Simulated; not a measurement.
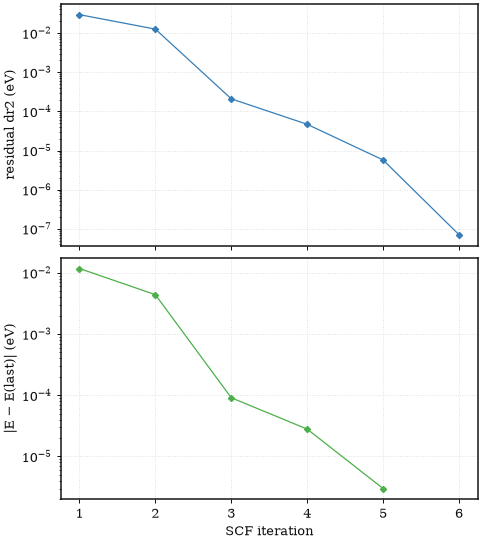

The plot shows the SCF iterations of a calculation: density residual dr2, distance of the Harris–Foulkes energy from its last value. The starting density is a sum of atomic densities corrected by a trained network.

Ba (1 atom in the cell), run with an electronic-structure code.

```
crystal:
  lattice:
    - [1.66914742, -2.89203452, 0.0]
    - [1.66914742, 2.89203452, 0.0]
    - [0.0, 0.0, 3.07753849]
  atoms:
    - { symbol: Ba, position: [0.0, 0.0, 0.0] }
basis:
  ecutwfc: 420
kpoints:
  mp_grid: { grid: [12, 12, 8] }
hamiltonian:
  xc: pbe
  dispersion: d3bj
scf:
  occupations: { method: gaussian, width: 0.1 }
  max_iter: 100
output:
  forces: true
  eigenvalues: true
  stress: true
```

Run as:
```bash
dft run input.yaml --threads 1 --pin off --max-ram 3072MiB --backend cpu --events-out ev --progress --plain --runs-dir out
```

How did this run end?

Answer. The run converged; it took 6 iterations. The residual falls at every step.

Read the residual at the first and at the last step drawn.

Answer. It starts near 0.03 and ends near 7 × 10⁻⁸ eV.

Is anything amiss with this input?

Answer. The input holds a fault (a lattice far too small). The SCF closed all the same, which doesn't make the results meaningful for the real system.
